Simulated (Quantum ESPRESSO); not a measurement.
# Angle-resolved view of the (100) face of hcp Be (16-atom slab), part 5 of 5

Aim: the bands that angle-resolved photoemission would see on the (100) face of hcp Be (16-atom slab), and the vacuum level.

Quantum ESPRESSO 7.5; DFT, PBEsol, plane waves, ultrasoft GBRV pseudopotentials, scalar-relativistic.

So far. Step 2 (The crystal that the slab is cut from): The run ends at a pressure of -4.15 GPa. Step 6 (Projected DOS and spectra): The DOS rests on a finite mesh, so a small value at the Fermi level is uncertain. At the Fermi level the DOS is 1.94 states/eV a cell, and on the broadened curves Be 2p holds 87 % of the total there.

## 7. Bands by layer

The bands are solved at chosen points on the fixed potential, and their plane-wave coefficients give each state's share by layer.

bands.in reads:

```
&control
  calculation = 'bands'
  prefix = 'pes'
  outdir = './tmp'
  pseudo_dir = './pp'
  verbosity = 'high'
/
&system
  ibrav = 0
  nat = 16
  ntyp = 1
  ecutwfc = 40.0
  ecutrho = 200.0
  occupations = 'smearing'
  nbnd = 45
  smearing = 'fd'
  degauss = 0.00367
/
&electrons
  conv_thr = 9.6e-08
  mixing_beta = 0.3
  electron_maxstep = 120
  mixing_mode = 'local-TF'
  diago_full_acc = .true.
/
ATOMIC_SPECIES
Be 9.0122 be_pbesol_v1.4.uspp.F.UPF
CELL_PARAMETERS angstrom
 2.285299930 0.000000000 0.000000000
 0.000000000 3.584200420 0.000000000
 0.000000000 0.000000000 28.513602660
ATOMIC_POSITIONS crystal
Be 0.500000000 0.250000000 0.746611180
Be 1.000000000 0.750000000 0.729560140
Be 1.000000000 0.250000000 0.680661190
Be 0.500000000 0.750000000 0.661460220
Be 0.500000000 0.250000000 0.613451060
Be 1.000000000 0.750000000 0.592546600
Be 1.000000000 0.250000000 0.546273300
Be 0.500000000 0.750000000 0.523136650
Be 0.500000000 0.250000000 0.476863350
Be 1.000000000 0.750000000 0.453726700
Be 1.000000000 0.250000000 0.407453400
Be 0.500000000 0.750000000 0.386548940
Be 0.500000000 0.250000000 0.338539780
Be 1.000000000 0.750000000 0.319338810
Be 1.000000000 0.250000000 0.270439860
Be 0.500000000 0.750000000 0.253388820
K_POINTS crystal
36
 0.50000000 0.00000000 0.00000000 1
 0.45000000 0.00000000 0.00000000 1
 0.40000000 0.00000000 0.00000000 1
 0.35000000 0.00000000 0.00000000 1
 0.30000000 0.00000000 0.00000000 1
 0.25000000 0.00000000 0.00000000 1
 ! [... 28 more points ...]
 0.50000000 0.12500000 0.00000000 1
 0.50000000 0.06250000 0.00000000 1
```

Command:

```sh
$ OMP_NUM_THREADS=1 mpirun -n 4 pw.x -nk 4 -in bands.in > bands.out
```

The log of the run:

```text
[banner, memory and clock lines left out]
Program PWSCF v.7.5 starts

          URL

     Atomic positions and unit cell read from directory:
     ./tmp/pes.save/

     Message from routine setup:
     using ibrav=0 with symmetry is DISCOURAGED, use correct ibrav instead

     G-vector sticks info

     bravais-lattice index     =            0
     lattice parameter (alat)  =       4.3186  a.u.
     unit-cell volume          =    1576.1015 (a.u.)^3
     number of atoms/cell      =           16
     number of atomic types    =            1
     number of electrons       =        64.00
     number of Kohn-Sham states=           45
     kinetic-energy cutoff     =      40.0000  Ry
     charge density cutoff     =     200.0000  Ry
     Exchange-correlation= SLA  PW   PSX  PSC
                           (   1   4  10   8   0   0   0)

     celldm(1)=   4.318591  celldm(2)=   0.000000  celldm(3)=   0.000000
     celldm(4)=   0.000000  celldm(5)=   0.000000  celldm(6)=   0.000000

     crystal axes: (cart. coord. in units of alat)
               a(1) = (   1.000000   0.000000   0.000000 )
               a(2) = (   0.000000   1.568372   0.000000 )
               a(3) = (   0.000000   0.000000  12.476963 )

     reciprocal axes: (cart. coord. in units 2 pi/alat)
               b(1) = (  1.000000  0.000000  0.000000 )
               b(2) = (  0.000000  0.637604  0.000000 )
               b(3) = (  0.000000  0.000000  0.080148 )

     PseudoPot. # 1 for Be read from file:
     ./pp/be_pbesol_v1.4.uspp.F.UPF
     Pseudo is Ultrasoft, Zval =  4.0
     Generated by new atomic code, or converted to UPF format
     Using radial grid of  769 points,  6 beta functions with:
                l(1) =   0
                l(2) =   0
                l(3) =   0
                l(4) =   1
                l(5) =   1
                l(6) =   2
     Q(r) pseudized with 10 coefficients,  rinner =    1.000   1.000   1.000
                                                       1.000   1.000

     atomic species   valence    mass     pseudopotential
     Be                4.00     9.01220     Be( 1.00)

      8 Sym. Ops., with inversion, found ( 4 have fractional translation)

                                    s                        frac. trans.

      isym =  1     identity

 cryst.   s( 1) = (     1          0          0      )
                  (     0          1          0      )
                  (     0          0          1      )

 cart.    s( 1) = (  1.0000000  0.0000000  0.0000000 )
                  (  0.0000000  1.0000000  0.0000000 )
                  (  0.0000000  0.0000000  1.0000000 )

      isym =  2     180 deg rotation - cart. axis [0,0,1]

 cryst.   s( 2) = (    -1          0          0      )    f =(  0.0000000 )
                  (     0         -1          0      )       ( -0.5000000 )
                  (     0          0          1      )       (  0.0000000 )

 cart.    s( 2) = ( -1.0000000  0.0000000  0.0000000 )    f =(  0.0000000 )
                  (  0.0000000 -1.0000000  0.0000000 )       ( -0.7841860 )
                  (  0.0000000  0.0000000  1.0000000 )       (  0.0000000 )

      isym =  3     180 deg rotation - cart. axis [0,1,0]

 cryst.   s( 3) = (    -1          0          0      )    f =(  0.0000000 )
                  (     0          1          0      )       (  0.5000000 )
                  (     0          0         -1      )       ( -0.0000000 )

 cart.    s( 3) = ( -1.0000000  0.0000000  0.0000000 )    f =(  0.0000000 )
                  (  0.0000000  1.0000000  0.0000000 )       (  0.7841860 )
                  (  0.0000000  0.0000000 -1.0000000 )       ( -0.0000000 )

      isym =  4     180 deg rotation - cart. axis [1,0,0]

 cryst.   s( 4) = (     1          0          0      )
                  (     0         -1          0      )
                  (     0          0         -1      )

 cart.    s( 4) = (  1.0000000  0.0000000  0.0000000 )
                  (  0.0000000 -1.0000000  0.0000000 )
                  (  0.0000000  0.0000000 -1.0000000 )

      isym =  5     inversion

 cryst.   s( 5) = (    -1          0          0      )
                  (     0         -1          0      )
                  (     0          0         -1      )

 cart.    s( 5) = ( -1.0000000  0.0000000  0.0000000 )
                  (  0.0000000 -1.0000000  0.0000000 )
                  (  0.0000000  0.0000000 -1.0000000 )

      isym =  6     inv. 180 deg rotation - cart. axis [0,0,1]

 cryst.   s( 6) = (     1          0          0      )    f =(  0.0000000 )
                  (     0          1          0      )       (  0.5000000 )
                  (     0          0         -1      )       ( -0.0000000 )

 cart.    s( 6) = (  1.0000000  0.0000000  0.0000000 )    f =(  0.0000000 )
                  (  0.0000000  1.0000000  0.0000000 )       (  0.7841860 )
                  (  0.0000000  0.0000000 -1.0000000 )       ( -0.0000000 )

      isym =  7     inv. 180 deg rotation - cart. axis [0,1,0]

 cryst.   s( 7) = (     1          0          0      )    f =(  0.0000000 )
                  (     0         -1          0      )       ( -0.5000000 )
                  (     0          0          1      )       (  0.0000000 )

 cart.    s( 7) = (  1.0000000  0.0000000  0.0000000 )    f =(  0.0000000 )
                  (  0.0000000 -1.0000000  0.0000000 )       ( -0.7841860 )
[...]
16        Be     tau(  16) = (  0.5000000  0.7500000  0.2533888  )

     number of k points=    36  Fermi-Dirac smearing, width (Ry)=  0.0037
                       cart. coord. in units 2pi/alat
        k(    1) = (   0.5000000   0.0000000   0.0000000), wk =   0.0555556
        k(    2) = (   0.4500000   0.0000000   0.0000000), wk =   0.0555556
        k(    3) = (   0.4000000   0.0000000   0.0000000), wk =   0.0555556
        k(    4) = (   0.3500000   0.0000000   0.0000000), wk =   0.0555556
        k(    5) = (   0.3000000   0.0000000   0.0000000), wk =   0.0555556
        k(    6) = (   0.2500000   0.0000000   0.0000000), wk =   0.0555556
        k(    7) = (   0.2000000   0.0000000   0.0000000), wk =   0.0555556
        k(    8) = (   0.1500000   0.0000000   0.0000000), wk =   0.0555556
        k(    9) = (   0.1000000   0.0000000   0.0000000), wk =   0.0555556
        k(   10) = (   0.0500000   0.0000000   0.0000000), wk =   0.0555556
[...]
cryst. coord.
[...]
k(   32) = (   0.5000000   0.3125000   0.0000000), wk =   0.0555556
        k(   33) = (   0.5000000   0.2500000   0.0000000), wk =   0.0555556
        k(   34) = (   0.5000000   0.1875000   0.0000000), wk =   0.0555556
        k(   35) = (   0.5000000   0.1250000   0.0000000), wk =   0.0555556
        k(   36) = (   0.5000000   0.0625000   0.0000000), wk =   0.0555556

     Dense  grid:    75291 G-vectors     FFT dimensions: (  20,  32, 243)

     Smooth grid:    53943 G-vectors     FFT dimensions: (  18,  30, 225)

     Dynamical RAM for                 wfc:       4.62 MB

     Dynamical RAM for     wfc (w. buffer):       4.62 MB

     Dynamical RAM for           str. fact:       1.15 MB

     Dynamical RAM for           local pot:       0.00 MB

     Dynamical RAM for          nlocal pot:      23.01 MB

     Dynamical RAM for                qrad:       1.14 MB

     Dynamical RAM for          rho,v,vnew:       7.01 MB

     Dynamical RAM for           G-vectors:       4.72 MB

     Dynamical RAM for          h,s,v(r/c):       0.37 MB

     Dynamical RAM for          <psi|beta>:       0.15 MB

     Dynamical RAM for                 psi:       9.25 MB

     Dynamical RAM for                hpsi:       9.25 MB

     Dynamical RAM for                spsi:       9.25 MB

     Dynamical RAM for      wfcinit/wfcrot:       9.29 MB

     Dynamical RAM for           addusdens:      39.92 MB

     The potential is recalculated from file :
     ./tmp/pes.save/charge-density

     negative rho (up, down):  1.011E-04 0.000E+00
     Starting wfcs are   80 randomized atomic wfcs

     Band Structure Calculation
     Davidson diagonalization with overlap

     Computing kpt #:     1  of     9 on this pool

     Computing kpt #:     2  of     9 on this pool

     Computing kpt #:     3  of     9 on this pool

     Computing kpt #:     4  of     9 on this pool

     Computing kpt #:     5  of     9 on this pool

     Computing kpt #:     6  of     9 on this pool

     Computing kpt #:     7  of     9 on this pool

     Computing kpt #:     8  of     9 on this pool

     Computing kpt #:     9  of     9 on this pool

     ethr =  1.50E-10,  avg # of iterations = 50.4

     End of band structure calculation

          k = 0.5000 0.0000 0.0000 (  6704 PWs)   bands (ev):

   -96.4073 -96.3983 -96.3847 -96.3846 -96.3466 -96.3465 -96.3236 -96.3235
   -96.2293 -96.2292 -96.2099 -96.2099 -96.2052 -96.2051 -95.7554 -95.7554
    -3.2163  -3.2051  -2.9521  -2.9322  -2.5622  -2.4257  -2.2257  -0.9444
    -0.7192  -0.0324   0.4240   0.9396   1.5852   2.2108   2.8518   3.3218
     5.0906   5.1183   5.1748   5.4404   5.4510   5.4821   5.9392   6.0259
     6.2577   6.6422   6.8758   8.1327   8.1740

          k = 0.4500 0.0000 0.0000 (  6720 PWs)   bands (ev):

   -96.4075 -96.3985 -96.3849 -96.3848 -96.3467 -96.3467 -96.3238 -96.3237
   -96.2295 -96.2294 -96.2105 -96.2104 -96.2050 -96.2049 -95.7556 -95.7556
    -4.2149  -3.9103  -3.3758  -2.7449  -2.1374  -2.0517  -1.9535  -0.7494
    -0.5582   0.0924   0.5209   1.1438   1.5424   2.5108   2.6988   3.6082
     3.8678   4.2219   4.2557   4.9071   5.6470   5.7702   6.3525   6.4635
     6.5034   6.6070   7.4972   7.7190   8.3659

          k = 0.4000 0.0000 0.0000 (  6720 PWs)   bands (ev):

[...]
6.8234   7.5081   7.7064   8.2233   8.4865

          k = 0.3500 0.0000 0.0000 (  6710 PWs)   bands (ev):

[...]
6.0930   7.3864   7.4116   8.4585   8.7963

          k = 0.3000 0.0000 0.0000 (  6735 PWs)   bands (ev):

[...]
5.2865   6.6605   6.7454   8.0901   8.1091

          k = 0.2500 0.0000 0.0000 (  6747 PWs)   bands (ev):

[...]
5.0953   5.9606   6.4228   7.3848   7.7687

          k = 0.2000 0.0000 0.0000 (  6733 PWs)   bands (ev):

[...]
5.7925   6.0352   6.5625   6.7808   7.4922

          k = 0.1500 0.0000 0.0000 (  6733 PWs)   bands (ev):

[...]
6.5822   6.6712   7.0784   7.1808   7.4374

          k = 0.1000 0.0000 0.0000 (  6733 PWs)   bands (ev):

[...]
6.5737   6.6036   7.4141   7.9556   8.3820

          k = 0.0500 0.0000 0.0000 (  6717 PWs)   bands (ev):

[...]
6.4497   6.5052   7.3149   7.9270   8.5301

[...]
k = 0.5000 0.1993 0.0000 (  6732 PWs)   bands (ev):

[...]
6.2644   6.3853   6.3907   6.7819   6.8858

          k = 0.5000 0.1594 0.0000 (  6712 PWs)   bands (ev):

[...]
6.2711   6.3704   6.6330   6.6670   7.1400

          k = 0.5000 0.1196 0.0000 (  6698 PWs)   bands (ev):

[...]
6.1138   6.6418   6.9020   6.9048   7.6460

          k = 0.5000 0.0797 0.0000 (  6706 PWs)   bands (ev):

[...]
6.0674   7.0646   7.2174   7.2260   7.5849

          k = 0.5000 0.0399 0.0000 (  6722 PWs)   bands (ev):

   -96.4072 -96.3984 -96.3847 -96.3846 -96.3466 -96.3466 -96.3237 -96.3236
   -96.2293 -96.2292 -96.2099 -96.2099 -96.2053 -96.2052 -95.7554 -95.7554
    -3.1848  -3.1738  -2.9223  -2.9020  -2.5337  -2.3974  -2.1978  -0.9332
    -0.7089  -0.0343   0.4133   0.9234   1.5329   2.1518   2.6697   3.0821
     5.0355   5.1196   5.1250   5.2336   5.5094   5.7626   5.8275   5.9086
     6.1837   6.8277   6.9967   7.7424   8.0524

     XML data file, pseudopotentials, collected wavefunctions

                                        0.00s GPU  (     442 calls)
```

Run time: 52 s. Hardware: 4 MPI ranks of Arm Neoverse V1, shared host.

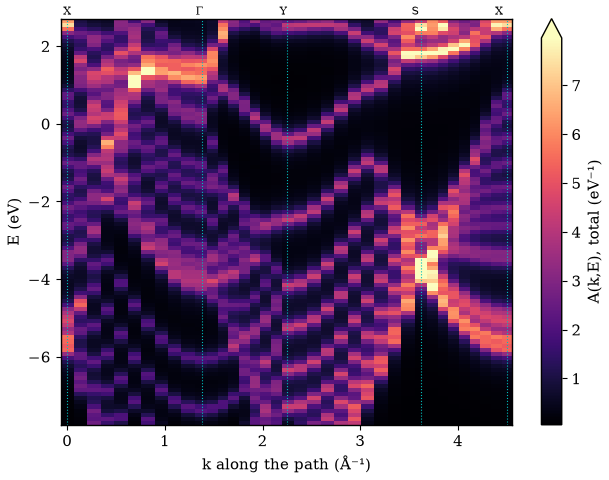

A(k,E), total over k along the path and E. Zero: Fermi level.

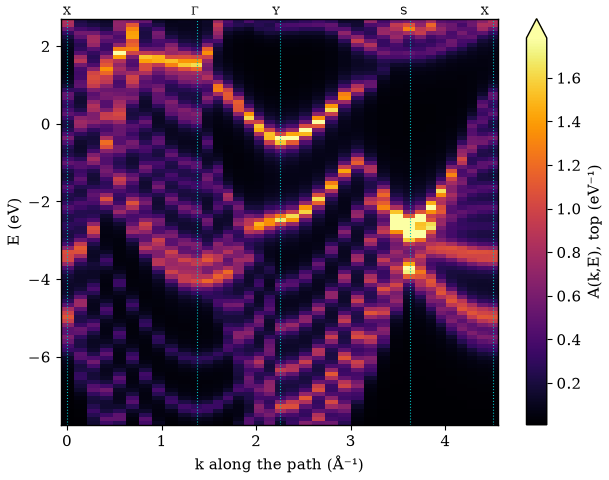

A(k,E), top over k along the path and E. Zero: Fermi level.

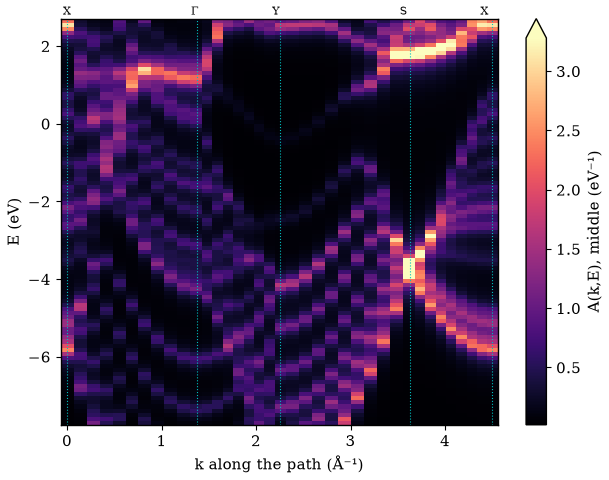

A(k,E), middle over k along the path and E. Zero: Fermi level.

Peaks of A(k,E) at the labelled points: for each region the eleven nearest the zero at most, each over 6 % of that point's highest, and the highest may be left out; weight and spread sum the levels within three half widths or 0.3 eV, so near peaks share levels. Peaks of the spectral function, the first 40 of 91 rows:

| point | weight on | E (eV) | A (1/eV) | weight near the peak | rms spread of levels (eV) |
| --- | --- | --- | --- | --- | --- |
| X | total | -3.34 | 3.089 | 2 | 0.113 |
| X | total | -2.62 | 2.629 | 1 | 0 |
| X | total | -2.18 | 2.661 | 2 | 0.228 |
| X | total | -1.66 | 2.57 | 1 | 0 |
| X | total | -1 | 2.501 | 1 | 0 |
| X | total | -0.38 | 2.503 | 1 | 0 |
| X | total | 0.26 | 2.565 | 1 | 0 |
| X | total | 0.72 | 2.498 | 1 | 0 |
| X | total | 2.54 | 7.375 | 6 | 0.167 |
| X | top | -3.34 | 1.075 | 0.712 | 0.112 |
| X | top | -2.62 | 0.297 | 0.086 | 0 |
| X | top | -2.16 | 0.427 | 0.16 | 0 |
| X | top | -1.66 | 0.43 | 0.164 | 0 |
| X | top | -1 | 0.498 | 0.2 | 0 |
| X | top | -0.38 | 0.578 | 0.239 | 0 |
| X | top | 0.26 | 0.482 | 0.183 | 0 |
| X | top | 0.72 | 0.542 | 0.224 | 0 |
| X | top | 2.6 | 0.851 | 0.744 | 0.148 |
| X | middle | -3.52 | 0.437 | 0.207 | 0.099 |
| X | middle | -2.62 | 0.96 | 0.381 | 0 |
| X | middle | -2.18 | 1.144 | 0.85 | 0.227 |
| X | middle | -1.66 | 0.652 | 0.238 | 0 |
| X | middle | -1 | 0.514 | 0.195 | 0 |
| X | middle | -0.38 | 0.534 | 0.203 | 0 |
| X | middle | 0.26 | 0.776 | 0.314 | 0 |
| X | middle | 0.72 | 0.631 | 0.243 | 0 |
| X | middle | 2.54 | 3.116 | 1.995 | 0.152 |
| Γ | total | -3.88 | 3.765 | 4 | 0.253 |
| Γ | total | -3.58 | 3.186 | 2 | 0.142 |
| Γ | total | -3.14 | 2.646 | 2 | 0.219 |
| Γ | total | -2.24 | 2.441 | 1 | 0 |
| Γ | total | -1.58 | 2.511 | 1 | 0 |
| Γ | total | -1.06 | 2.472 | 1 | 0 |
| Γ | total | 0.08 | 3.064 | 2 | 0.117 |
| Γ | total | 0.26 | 3.124 | 2 | 0.117 |
| Γ | total | 1.18 | 6.309 | 5 | 0.18 |
| Γ | total | 1.5 | 6.155 | 6 | 0.223 |
| Γ | top | -7.36 | 0.364 | 0.167 | 0 |
| Γ | top | -6.06 | 0.296 | 0.131 | 0 |
| Γ | top | -4.04 | 1.011 | 0.564 | 0.116 |

States with weight above 0.08 nearest the zero at X of the zone, within the window kept, -8.0 to 2.6 eV (levels that the program groups as degenerate share a row):

| E (eV) | weight, total | weight, top | weight, middle |
| --- | --- | --- | --- |
| -2.62 | 1.00 | 0.09 | 0.38 |
| -2.17 | 1.00 | 0.16 | 0.47 |
| -1.65 | 1.00 | 0.16 | 0.24 |
| -1.01 | 1.00 | 0.20 | 0.20 |
| -0.38 | 1.00 | 0.24 | 0.20 |
| 0.26 | 1.00 | 0.18 | 0.31 |
| 0.73 | 1.00 | 0.22 | 0.24 |
| 2.50 | 1.00 | 0.05 | 0.52 |
| 2.53 | 1.00 | 0.03 | 0.53 |
| 2.58 | 1.00 | 0.21 | 0.34 |

States with weight above 0.08 nearest the zero at Γ of the zone, within the window kept, -8.0 to 2.6 eV (levels that the program groups as degenerate share a row):

| E (eV) | weight, total | weight, top | weight, middle |
| --- | --- | --- | --- |
| -1.59 | 1.00 | 0.14 | 0.34 |
| -1.06 | 1.00 | 0.21 | 0.20 |
| 0.05 | 1.00 | 0.17 | 0.26 |
| 0.29 | 1.00 | 0.22 | 0.30 |
| 1.07 | 1.00 | 0.12 | 0.16 |
| 1.15 | 1.00 | 0.06 | 0.71 |
| 1.24 | 1.00 | 0.04 | 0.24 |
| 1.48 | 1.00 | 0.30 | 0.16 |
| 1.52 | 1.00 | 0.34 | 0.13 |
| 1.70 | 1.00 | 0.24 | 0.12 |

States with weight above 0.08 nearest the zero at Y of the zone, within the window kept, -8.0 to 2.6 eV (levels that the program groups as degenerate share a row):

| E (eV) | weight, total | weight, top | weight, middle |
| --- | --- | --- | --- |
| -7.30 | 2.00 | 0.49 | 0.53 |
| -6.34 | 2.00 | 0.42 | 0.46 |
| -5.26 | 2.00 | 0.33 | 0.50 |
| -4.16 | 2.00 | 0.21 | 0.78 |
| -2.45 | 2.00 | 0.79 | 0.12 |
| -0.41 | 2.00 | 0.88 | 0.06 |
| 2.52 | 2.00 | 0.18 | 0.82 |

States with weight above 0.08 nearest the zero at S of the zone, within the window kept, -8.0 to 2.6 eV (levels that the program groups as degenerate share a row):

| E (eV) | weight, total | weight, top | weight, middle |
| --- | --- | --- | --- |
| -3.79 | 2.00 | 0.24 | 0.29 |
| -3.75 | 2.00 | 0.23 | 0.60 |
| -3.67 | 2.00 | 0.11 | 1.12 |
| -3.62 | 2.00 | 0.21 | 0.98 |
| -2.87 | 2.00 | 0.99 | 0.01 |
| -2.54 | 2.00 | 0.98 | 0.01 |
| 1.78 | 2.00 | 0.11 | 1.11 |
| 1.80 | 2.00 | 0.08 | 1.03 |
| 2.45 | 2.00 | 0.30 | 0.28 |
| 2.49 | 2.00 | 0.29 | 0.53 |

## 8. Summary of results

| Item | Value |
| --- | --- |
| work function | 4.57 eV |
| states held at the top | -0.41 eV at Y (44 % on each face); -2.54 eV at S (49 % on each face); -2.87 eV at S (49 % on each face) |

What this shows: The Fermi level of the (100) face of hcp Be (16-atom slab) lies 4.57 eV below the vacuum. 3 levels of weight over 0.3 between −3.0 and 2.7 eV at the labelled points keep to the outer layers (over 36 % in the top region, under 6 % in the middle), as surface states do; of these the nearest to the zero is at -0.41 eV (Y). At 21.2 eV the valence spectrum has its highest listed peaks within 10.8 eV at 0.4 eV (Be 2p), 2.3 eV (Be 2p) and 3.2 eV (Be 2p). At 1486.7 eV the valence spectrum has its highest listed peaks within 12.6 eV at 0.2 eV (Be 2s), 3.4 eV (Be 2s), 5.8 eV (Be 2s) and 6.9 eV (Be 2s). The shell named is the one with most of the intensity, cross sections included, not always the one with most states there.

[Logs are printed without paths, hosts, clocks, repeated set-up lines and the standing remarks that a program may print on its own settings, such as how far it seeks lower states.]

[Hosts, paths, dates, database ids (printed as entryN), source tags and the programs' standing remarks are cut or masked in the printed files.]

[Maps of the electrostatic potential energy from the unnamed code leave out the sawtooth potential of an applied field or a dipole correction, so their vacuum need not be flat; work functions include it.]
